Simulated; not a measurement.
# The crystal structure of AlCu

AlCu in the orthorhombic space group Cmmm, a = 6.127 Å, b = 6.383 Å and c = 2.668 Å. This is the relaxed structure, by PBEsol.

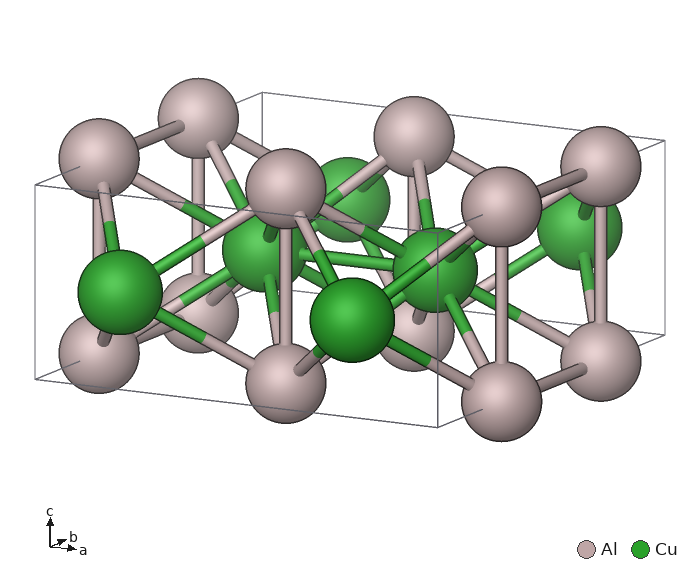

The frame is the conventional cell.

Around each Al lie eight Cu and three Al, ten at 2.59–2.67 Å and one at 2.79 Å. Around each Cu lie eight Al and three Cu, 2.59–2.67 Å away.

The conventional cell holds 4 formula units in 104.4 Å³, which makes a density of 5.76 g/cm³. Whether AlCu takes this structure at room conditions isn't tested here.

Measured cost: 91 s on 4 threads of Intel Xeon 6975P-C (Granite Rapids), shared host (cell relaxation, PBEsol, AlCu, 4 atoms, k-mesh 14×10×10, cutoff 420 eV).
